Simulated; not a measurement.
# Ir on the Al site in Al₂O₃: how the atoms around it move

Ir on the Al site in Al₂O₃, a crystal with space group R3̄c: neutral, in a supercell of 80 atoms. The atoms were relaxed with PBEsol.

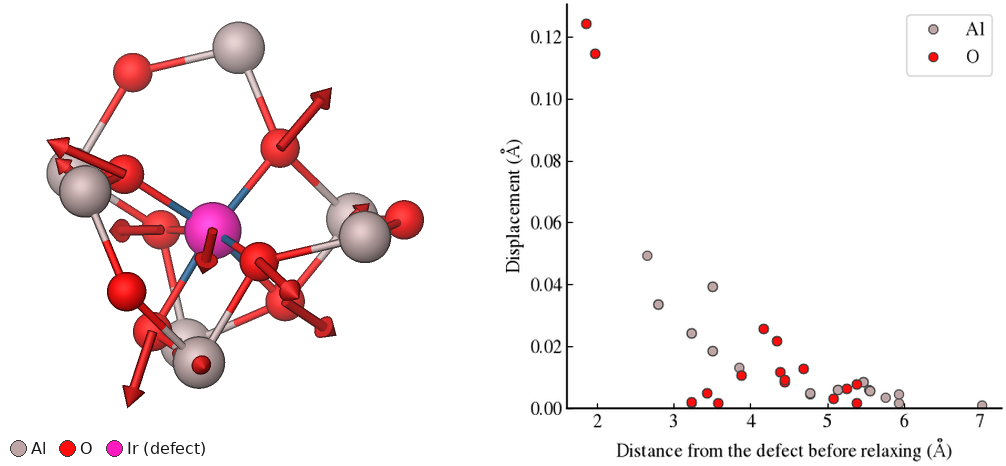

Left: the surroundings of the defect before relaxing, with arrows 12 times as long as the displacements. Right: how far each other atom moves.

The nearest neighbours of the Ir atom are six O. Their distance from it grows from 1.92 to 2.03 Å on average. The largest displacement of another atom is 0.12 Å; beyond 4.8 Å, half the shortest distance between a defect and its periodic image, no atom moves by more than 0.01 Å.

Run time: 40 s on 2 threads of Arm Neoverse V2, shared host (relaxation of atoms, PBEsol, Al31IrO48, 80 atoms, k-mesh 1×1×1, cutoff 420 eV).
